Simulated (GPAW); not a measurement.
# Local fields in the response of AlN

AlN, cubic, space group F4̄3m (No. 216); a = 4.385 Å. The run used PBE in GPAW, with local fields in the random-phase approximation (RPA), on a mesh of 20 × 20 × 20 k-points, with Lorentzian lines of 0.20 eV full width, widened afterwards by a Gaussian of 0.30 eV to dampen the ripples of the k-mesh.

An outer field makes the electrons answer unevenly within the cell, and that unevenness acts back on them. Leaving it out gives the dashed curve.

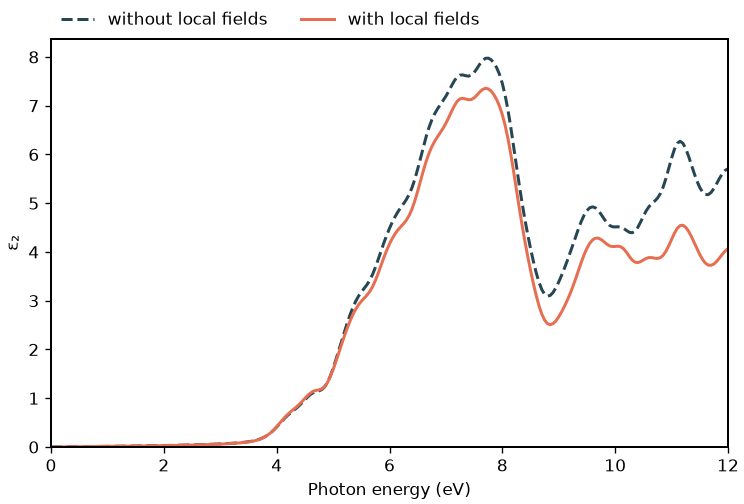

Local fields take the electrons' dielectric constant ε∞ from 4.80 to 4.49, a change of −6.4 %. Over the range shown they shrink the area under ε₂ by 13 %. The tallest peak of ε₂ stays near 7.7 eV while its height goes from 7.98 to 7.36.

Weak waves in the curves can still stem from the k-mesh. The attraction between electron and hole is left out; it would move strength to lower energies. The smallest gap of all, 3.23 eV on the mesh, is indirect; the weak absorption that sets in there needs phonons and is missing here. PBE as a rule gives too small gaps, so direct absorption probably starts at a higher energy in the real crystal. This is not the usual form of AlN, which has the space group P6₃mc.

Values given without a source come from calculations.

Wall times in the study that this comes from, which may hold more runs than are used here (GPAW, PBE, AlN, 2 atoms, cutoff 450 eV), all on 1 thread of Arm Neoverse V1, shared host:

| run | k-mesh | local-field cutoff | wall time |
| --- | --- | --- | --- |
| SCF | 9×9×9 | – | 3.8 s |
| states at fixed density | 20×20×20 | – | 35 s |
| dielectric function | 20×20×20 | 60 eV | 6.4 s |

Each time is that of one step. Some steps read the files of earlier runs, which need not all be listed here.
